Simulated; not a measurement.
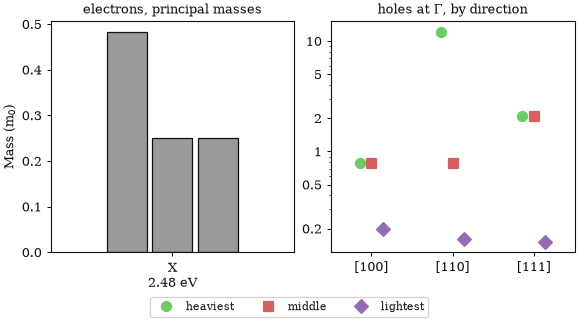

Effective masses at the band extrema of rocksalt MgSe, space group Fm-3m, 2 atoms in the primitive cell, in a cell relaxed beforehand (cubic a = 5.472 Å), in units of the free-electron mass, from finite differences of the levels. Left, the three principal masses of each conduction valley, with its energy above the valence top; right, the masses of the bands that meet at the valence top.

Method: r2SCAN, built-in PAW set, no spin polarisation, no spin-orbit coupling, 8×8×8 k mesh, 500 eV cutoff, fixed occupations.

**What are the masses of the lowest valley?**

It lies at X, 2.48 eV above the valence top, with one mass of 0.483 and two of 0.251. Its 3 equivalent valleys give a density-of-states mass N^(2/3) (m1 m2 m3)^(1/3) = 0.649, and averaged over them a conductivity mass 3/(1/m1 + 1/m2 + 1/m3) = 0.299.

**How do the hole masses depend on direction?**

Along [100] 0.794, 0.794 and 0.2; along [110] 12.2, 0.794 and 0.162; along [111] 2.11, 2.11 and 0.152.

Spin-orbit coupling is left out, which matters for Se. The PAW data sets were made with another functional. LDA, GGA and most meta-GGA functionals understate gaps. Without spin-orbit coupling the bands that meet at the top aren't the heavy and light holes of experiment. An understated gap makes light masses too light.

Run time: a run of the calculation behind this (2 atoms in its input) took 3.6 s of wall time on one thread of Intel Xeon Platinum 8488C (Sapphire Rapids), with a peak memory of 0.42 GiB. The command was `dft run input.yaml --threads 1 --pin off --max-ram 3072MiB --backend cpu --events-out ev --progress --plain --runs-dir out`. The host was shared, so the time is rough. The program was a development build.
